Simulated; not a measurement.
# Run report: MnRh, geometry relaxation (part 1 of 2)

- system: MnRh (P1, 2 atoms in the cell)
- method: DFT, LDA, PAW with the program's default frozen-core files, scalar-relativistic, spin-polarised

The structure derives from an entry of the Crystallography Open Database. It belongs to a series of runs on one base structure; here: atoms shaken by about 0.25 Å, then relaxed in the fixed cell. Figures and captions count atoms from 1; the log counts them from 0 in places.

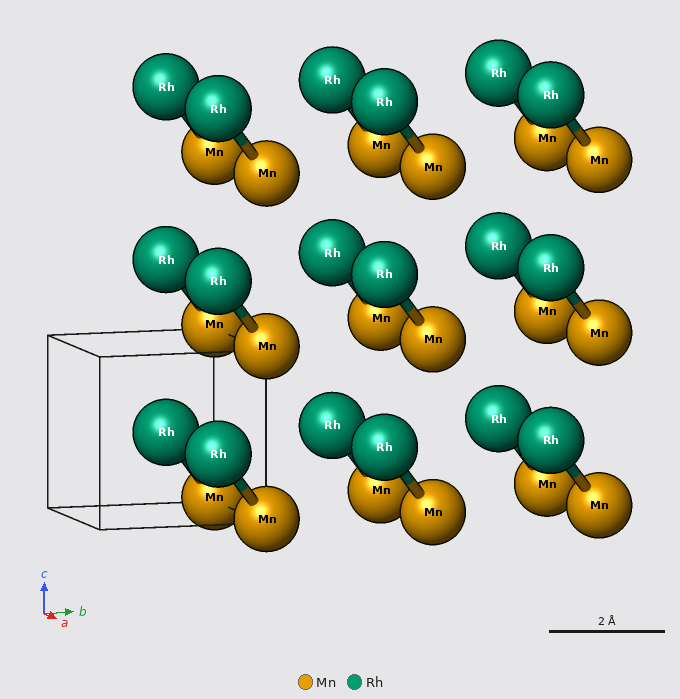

**Figure 1.** The starting structure (ball-and-stick view of the cell of the calculation, repeated 2 × 3 × 3, seen slightly off an axis).

Input file:
```yaml
crystal:
  lattice:
    - [3.044, 0.0, 0.0]
    - [0.0, 3.044, 0.0]
    - [0.0, 0.0, 3.044]
  atoms:
    - { symbol: Mn, position: [0.10209348, -0.02843702, 0.03687796], spin: 4.0 }
    - { symbol: Rh, position: [0.44328418, 0.57379024, 0.47139235] }
magnetization:
  spin_polarized: true
kpoints:
  mp_grid: { grid: [7, 7, 7] }
scf:
  occupations: { method: fermi_dirac, width: 0.05 }
hamiltonian:
  xc: lda
  pseudopotentials: { kind: paw }
output:
  forces: true
  stress: true
  efg: { contact_densities: true }
relax:
  f_tol: 0.01
  max_steps: 80
```

Launch command:
```bash
dft run input.yaml --threads 1 --pin off --max-ram 3072MiB --backend cpu --events-out ev --progress --plain --runs-dir out
```

What the program printed:
```
Warning: output.stress: scf.convergence.dr2_threshold = 1e-7 eV (the SCF's general default) is looser than the 2e-10 eV advised for a printed stress (1e-10 eV for each atom of the cell: 2). What an SCF threshold leaves in a stress goes as its square root, and in the free energy as the threshold itself, and one threshold admits the most on a small cell: of the crystals measured, under no hybrid functional and no lock of the moments, on runs that ended without the residual-converged pass, on stresses that held no estimate of that error, the worst erred by over 100 MPa in a component at 1e-7 eV an atom and by under 5 at 1e-10. Every solve of this run answers to scf.convergence.dr2_threshold, and the tensor of one is reported: a single SCF on the reported geometry and on this run's grids (its basis.xc_grid and basis.ecutrho_ratio typed), with scf.convergence.dr2_threshold at 2e-10 eV or tighter, prints it and tightens no other solve. Else set scf.convergence.dr2_threshold to 2e-10 eV or tighter. The threshold is an SCF's pass mark: one that does not reach it within its budget of iterations ends unconverged, or closes short of it on a stop that the run arms, and scf.convergence.dr2_threshold's page says what that costs each kind of run
Rh: output.efg is read without spin–orbit coupling, which moves field gradients at and beside such atoms by some per cent and up to a factor of two; PAW files take it under magnetization.noncollinear and magnetization.spin_orbit
Engine: dft, aarch64-unknown-linux-gnu
Pseudopotentials: kind: paw
Pseudopotential: Mn, paw, valence charge 15, recommended cutoff 420 eV (normal), Mn.paw
Pseudopotential: Rh, paw, valence charge 17, recommended cutoff 420 eV (normal), Rh.paw
Functional definition: SPW92
  exchange = slater_x
  correlation = pw_c
Crystal: 2 atoms, lattice volume = 28.206 Å³
Basis set: ecut = 420 eV, 515 PW (Γ)
Bands: 22, of which v1, the nominal top of the filled ones, is band 16 counted from 1 (15 counted from 0)
Symmetry: 1 space group operations
Space group: P1 (ITA 1), of the structure as read, at distance tolerance 3.0e-5 Å
Magnetic group: BNS 1.1 (UNI 1), of the structure as read, at distance tolerance 3.0e-5 Å
k-points: 172 of 343 (time reversal used)
Non-local potential: Mn, projectors of the file, l = 0: 3, l = 1: 2, l = 2: 3, l = 3: 1
Non-local potential: Rh, projectors of the file, l = 0: 3, l = 1: 2, l = 2: 2, l = 3: 1
PAW form: soft (Blöchl's): semilocal exchange-correlation on the pseudo side does not see the compensation charge
PAW frozen core: Mn, regenerated for the run's functional, and the local potential with it (the file was generated under x = pbe(κ = 0.804, μ = 0.2195149727645171), c = pbe(β = 0.06672455060314922))
PAW frozen core: Rh, regenerated for the run's functional, and the local potential with it (the file was generated under x = pbe(κ = 0.804, μ = 0.2195149727645171), c = pbe(β = 0.06672455060314922))
PAW one-centre angular grid: Mn, 590 points (default); XC on 64 Gauss nodes
PAW one-centre angular grid: Rh, 590 points (default); XC on 64 Gauss nodes
Initial density: superposition of atomic densities (chi_scale 0.1, normalization cell)
Starting moments: Σ|m| = 4 μB on 1 of 2 sites
Initial wavefunctions: pseudopotential atomic-orbital guess
Functional: x = slater, c = lda
SCF iter   1: F=—  HF=-10118.247063 eV  |F-HF|=—  |Δ(HF+E_count)|=         —  Δρ=6.21e-2 (↑4.82e-2 ↓6.21e-2)  dr2=2.38e0  dr2_m=2.47e-1  M=3.811 μB ∫|m|=3.849 μB  β_m=0.30  ethr=3.10e-3  ⟨swp⟩=4.9  Hψ=29015  notcnv=0
Mixer restart at iter 1: flushing history
preconditioner: auto → none  [metal: Δε(μ)=0.003 eV  Ē_g=7.836 eV  σ=0.050 eV  W_gap=0.01  n_scr=6 (ndim 8)  ℏωp=28.0 eV  f_vac=0.000  D(μ)=1.92/eV (n_scr^D=18)  sad-step TF]
SCF iter   2: F=—  HF=-10118.083003 eV  |F-HF|=—  |Δ(HF+E_count)|=   1.64e-1  Δρ=4.22e-2 (↑2.70e-2 ↓4.22e-2)  dr2=8.90e-1  dr2_m=1.33e-1  M=3.845 μB ∫|m|=3.877 μB  β_m=0.52  ethr=3.10e-3  ⟨swp⟩=2.0  Hψ=11861  notcnv=0  defer=326
SCF iter   3: F=—  HF=-10118.469596 eV  |F-HF|=—  |Δ(HF+E_count)|=   3.87e-1  Δρ=2.21e-2 (↑2.21e-2 ↓8.65e-3)  dr2=7.27e-2  dr2_m=4.99e-2  M=3.809 μB ∫|m|=3.835 μB  β_m=0.51  ethr=2.78e-3  ⟨swp⟩=2.3  Hψ=12193  notcnv=0  defer=326
SCF iter   4: F=—  HF=-10118.519257 eV  |F-HF|=—  |Δ(HF+E_count)|=         —  Δρ=3.13e-2 (↑1.13e-2 ↓3.13e-2)  dr2=1.89e-1  dr2_m=1.10e-1  M=3.637 μB ∫|m|=3.659 μB  β_m=0.51  ethr=2.27e-4  ⟨swp⟩=2.8  Hψ=16927  notcnv=0  defer=301
Mixer restart at iter 4: flushing history
SCF iter   5: F=—  HF=-10118.615105 eV  |F-HF|=—  |Δ(HF+E_count)|=   9.58e-2  Δρ=3.34e-2 (↑3.34e-2 ↓1.07e-2)  dr2=2.70e-1  dr2_m=9.81e-2  M=3.518 μB ∫|m|=3.539 μB  β_m=0.47  ethr=2.27e-4  ⟨swp⟩=3.0  Hψ=16464  notcnv=0  defer=298
SCF iter   6: F=—  HF=-10118.545170 eV  |F-HF|=—  |Δ(HF+E_count)|=   6.99e-2  Δρ=1.52e-2 (↑2.42e-3 ↓1.52e-2)  dr2=8.39e-2  dr2_m=1.32e-2  M=3.620 μB ∫|m|=3.642 μB  β_m=0.47  ethr=2.27e-4  ⟨swp⟩=3.0  Hψ=18002  notcnv=0  defer=267
SCF iter   7: F=—  HF=-10118.553058 eV  |F-HF|=—  |Δ(HF+E_count)|=   7.89e-3  Δρ=8.67e-3 (↑4.69e-3 ↓8.67e-3)  dr2=1.92e-2  dr2_m=9.33e-3  M=3.553 μB ∫|m|=3.575 μB  β_m=0.39  ethr=2.27e-4  ⟨swp⟩=2.1  Hψ=10395  notcnv=0  defer=263
SCF iter   8: F=—  HF=-10118.553107 eV  |F-HF|=—  |Δ(HF+E_count)|=   4.90e-5  Δρ=2.07e-3 (↑1.31e-3 ↓2.07e-3)  dr2=9.42e-4  dr2_m=5.91e-4  M=3.544 μB ∫|m|=3.566 μB  β_m=0.67  ethr=6.02e-5  ⟨swp⟩=2.2  Hψ=11258  notcnv=0  defer=263
SCF iter   9: F=—  HF=-10118.553160 eV  |F-HF|=—  |Δ(HF+E_count)|=   5.25e-5  Δρ=4.16e-4 (↑4.16e-4 ↓4.05e-4)  dr2=4.72e-5  dr2_m=3.52e-5  M=3.536 μB ∫|m|=3.558 μB  β_m=0.73  ethr=2.94e-6  ⟨swp⟩=2.2  Hψ=10277  notcnv=0  defer=263
SCF iter  10: F=—  HF=-10118.553157 eV  |F-HF|=—  |Δ(HF+E_count)|=   2.92e-6  Δρ=2.05e-4 (↑2.05e-4 ↓7.15e-5)  dr2=6.39e-6  dr2_m=4.05e-6  M=3.534 μB ∫|m|=3.556 μB  β_m=0.70  ethr=1.48e-7  ⟨swp⟩=2.0  Hψ=10336  notcnv=0  defer=263
SCF iter  11: F=—  HF=-10118.553155 eV  |F-HF|=—  |Δ(HF+E_count)|=   1.67e-6  Δρ=5.89e-5 (↑5.89e-5 ↓2.17e-5)  dr2=1.19e-6  dr2_m=2.04e-7  M=3.535 μB ∫|m|=3.556 μB  β_m=0.73  ethr=2.00e-8  ⟨swp⟩=2.3  Hψ=10996  notcnv=0  defer=263
SCF iter  12: F=-10118.553155 eV  HF=-10118.553155 eV  |F-HF|=9.68e-8  |Δ(HF+E_count)|=   8.57e-8  Δρ=1.06e-5 (↑8.03e-6 ↓1.06e-5)  dr2=1.03e-7  dr2_m=2.08e-9  M=3.535 μB ∫|m|=3.556 μB  ethr=3.73e-9  ⟨swp⟩=2.1  Hψ=23560  notcnv=0
SCF 1 converged in 12 iterations: F = -10118.553155 eV  dr2 = 1.03e-7
  greatest PAW one-centre occupation: 1.003 electrons in one spin orbital (limit 2), on the Mn atom at site 0 (counted from 0), in its partial waves of l = 1
relax step   1: F+E_penalty+E_count = -10118.55315505 eV  Δ(F+E_penalty+E_count) = +0.000e0 eV  max|allowed force component| = 3.061e0 eV/Å  Δτ_max = 0.0000 Å  (12 SCF iters, dr2 threshold 2.50e-6 eV, accepted)
Initial density: handed on by an earlier stage of this run
Starting moments: Σ|m| = 4 μB on 1 of 2 sites; this step starts from the density that it was given
Initial wavefunctions: those handed on with the density
iter 1 solved again at ethr=1.35e-4 eV; its pass at ethr=3.10e-3 eV (dr2=4.31e-2 eV) is discarded
SCF iter   1: F=—  HF=-10119.234159 eV  |F-HF|=—  |Δ(HF+E_count)|=         —  Δρ=3.39e-2 (↑3.39e-2 ↓3.35e-2)  dr2=4.30e-2  dr2_m=2.72e-1  M=4.012 μB ∫|m|=4.030 μB  β_m=0.30  ethr=1.35e-4  ⟨swp⟩=1.1  Hψ=39878  notcnv=0  defer=136
preconditioner: auto → none  [metal: Δε(μ)=0.008 eV  Ē_g=7.562 eV  σ=0.050 eV  W_gap=0.04  n_scr=6 (ndim 8)  ℏωp=28.0 eV  f_vac=0.000  D(μ)=1.64/eV (n_scr^D=18)]
SCF iter   2: F=—  HF=-10119.242652 eV  |F-HF|=—  |Δ(HF+E_count)|=   8.49e-3  Δρ=2.47e-2 (↑2.21e-2 ↓2.47e-2)  dr2=1.53e-2  dr2_m=1.33e-1  M=4.007 μB ∫|m|=4.025 μB  β_m=0.61  ethr=1.34e-4  ⟨swp⟩=2.4  Hψ=10582  notcnv=0  defer=250
SCF iter   3: F=—  HF=-10119.310060 eV  |F-HF|=—  |Δ(HF+E_count)|=   6.74e-2  Δρ=1.60e-2 (↑1.60e-2 ↓6.18e-3)  dr2=1.22e-1  dr2_m=1.04e-2  M=4.018 μB ∫|m|=4.040 μB  β_m=0.45  ethr=4.79e-5  ⟨swp⟩=2.6  Hψ=15225  notcnv=0  defer=250
SCF iter   4: F=—  HF=-10119.287125 eV  |F-HF|=—  |Δ(HF+E_count)|=   2.29e-2  Δρ=2.45e-3 (↑9.76e-4 ↓2.45e-3)  dr2=2.13e-3  dr2_m=4.32e-4  M=4.009 μB ∫|m|=4.030 μB  β_m=0.49  ethr=4.79e-5  ⟨swp⟩=2.3  Hψ=16596  notcnv=0  defer=251
SCF iter   5: F=—  HF=-10119.288079 eV  |F-HF|=—  |Δ(HF+E_count)|=   9.54e-4  Δρ=7.56e-4 (↑7.33e-4 ↓7.56e-4)  dr2=1.13e-4  dr2_m=1.01e-4  M=4.009 μB ∫|m|=4.031 μB  β_m=0.64  ethr=6.65e-6  ⟨swp⟩=1.6  Hψ=9496  notcnv=0  defer=251
SCF iter   6: F=—  HF=-10119.288191 eV  |F-HF|=—  |Δ(HF+E_count)|=   1.13e-4  Δρ=3.34e-4 (↑3.29e-4 ↓3.34e-4)  dr2=5.52e-5  dr2_m=1.41e-5  M=4.009 μB ∫|m|=4.031 μB  β_m=0.56  ethr=3.54e-7  ⟨swp⟩=2.0  Hψ=11511  notcnv=0  defer=251
SCF iter   7: F=—  HF=-10119.288173 eV  |F-HF|=—  |Δ(HF+E_count)|=   1.79e-5  Δρ=8.16e-5 (↑8.16e-5 ↓6.55e-5)  dr2=1.39e-6  dr2_m=9.45e-7  M=4.009 μB ∫|m|=4.031 μB  β_m=0.59  ethr=1.73e-7  ⟨swp⟩=2.5  Hψ=11710  notcnv=0  defer=251
SCF iter   8: F=-10119.288173 eV  HF=-10119.288173 eV  |F-HF|=3.86e-8  |Δ(HF+E_count)|=   3.02e-7  Δρ=2.29e-5 (↑1.62e-5 ↓2.29e-5)  dr2=7.53e-8  dr2_m=8.35e-8  M=4.009 μB ∫|m|=4.031 μB  ethr=4.33e-9  ⟨swp⟩=1.5  Hψ=21696  notcnv=0
SCF 2 converged in 8 iterations: F = -10119.288173 eV  dr2 = 7.53e-8
relax step   2: F+E_penalty+E_count = -10119.28817305 eV  Δ(F+E_penalty+E_count) = -7.350e-1 eV  max|allowed force component| = 1.647e0 eV/Å  Δτ_max = 0.1121 Å  (8 SCF iters, dr2 threshold 1.00e-4 eV, accepted)
iter 1 solved again at ethr=4.00e-4 eV; its pass at ethr=3.10e-3 eV (dr2=1.28e-1 eV) is discarded
SCF iter   1: F=—  HF=-10119.627792 eV  |F-HF|=—  |Δ(HF+E_count)|=         —  Δρ=2.99e-2 (↑2.51e-2 ↓2.99e-2)  dr2=1.28e-1  dr2_m=1.56e-1  M=4.049 μB ∫|m|=4.069 μB  β_m=0.30  ethr=4.00e-4  ⟨swp⟩=1.1  Hψ=41919  notcnv=0  defer=195
preconditioner: auto → none  [metal: Δε(μ)=0.034 eV  Ē_g=7.534 eV  σ=0.050 eV  W_gap=0.17  n_scr=6 (ndim 8)  ℏωp=28.0 eV  f_vac=0.000  D(μ)=2.42/eV (n_scr^D=26)]
SCF iter   2: F=—  HF=-10119.634674 eV  |F-HF|=—  |Δ(HF+E_count)|=   6.88e-3  Δρ=2.09e-2 (↑1.74e-2 ↓2.09e-2)  dr2=3.88e-2  dr2_m=7.85e-2  M=4.049 μB ∫|m|=4.069 μB  β_m=0.55  ethr=4.00e-4  ⟨swp⟩=2.0  Hψ=9270  notcnv=0  defer=276
SCF iter   3: F=—  HF=-10119.674730 eV  |F-HF|=—  |Δ(HF+E_count)|=   4.01e-2  Δρ=9.78e-3 (↑9.78e-3 ↓5.27e-3)  dr2=4.86e-2  dr2_m=5.44e-3  M=4.050 μB ∫|m|=4.070 μB  β_m=0.45  ethr=1.21e-4  ⟨swp⟩=2.3  Hψ=14507  notcnv=0  defer=276
SCF iter   4: F=—  HF=-10119.668333 eV  |F-HF|=—  |Δ(HF+E_count)|=   6.40e-3  Δρ=2.74e-3 (↑2.42e-3 ↓2.74e-3)  dr2=3.74e-3  dr2_m=8.78e-4  M=4.049 μB ∫|m|=4.070 μB  β_m=0.45  ethr=1.21e-4  ⟨swp⟩=2.4  Hψ=13154  notcnv=0  defer=276
SCF iter   5: F=—  HF=-10119.668996 eV  |F-HF|=—  |Δ(HF+E_count)|=   6.63e-4  Δρ=7.25e-4 (↑5.99e-4 ↓7.25e-4)  dr2=9.33e-5  dr2_m=8.62e-5  M=4.050 μB ∫|m|=4.070 μB  β_m=0.58  ethr=1.17e-5  ⟨swp⟩=2.1  Hψ=11022  notcnv=0  defer=276
SCF iter   6: F=—  HF=-10119.669086 eV  |F-HF|=—  |Δ(HF+E_count)|=   9.01e-5  Δρ=1.64e-4 (↑1.61e-4 ↓1.64e-4)  dr2=9.08e-6  dr2_m=4.24e-6  M=4.050 μB ∫|m|=4.070 μB  β_m=0.64  ethr=2.92e-7  ⟨swp⟩=2.4  Hψ=11265  notcnv=0  defer=276
SCF iter   7: F=—  HF=-10119.669093 eV  |F-HF|=—  |Δ(HF+E_count)|=   6.68e-6  Δρ=1.12e-4 (↑1.12e-4 ↓1.12e-4)  dr2=7.42e-6  dr2_m=1.52e-6  M=4.050 μB ∫|m|=4.071 μB  β_m=0.54  ethr=2.84e-8  ⟨swp⟩=2.5  Hψ=23282  notcnv=0
SCF iter   8: F=-10119.669091 eV  HF=-10119.669091 eV  |F-HF|=1.13e-7  |Δ(HF+E_count)|=   1.46e-6  Δρ=2.43e-5 (↑2.43e-5 ↓1.45e-5)  dr2=1.45e-7  dr2_m=5.90e-8  M=4.050 μB ∫|m|=4.071 μB  ethr=2.32e-8  ⟨swp⟩=3.1  Hψ=20025  notcnv=0
SCF 3 converged in 8 iterations: F = -10119.669091 eV  dr2 = 1.45e-7
  greatest PAW one-centre occupation: 1.002 electrons in one spin orbital (limit 2), on the Mn atom at site 0 (counted from 0), in its partial waves of l = 1
```

Cost: the run behind this (2 atoms in its input) took 1.9 min on one thread of Arm Neoverse V1, with a peak memory of 0.54 GiB. The host was shared with other jobs. The program was a development build.
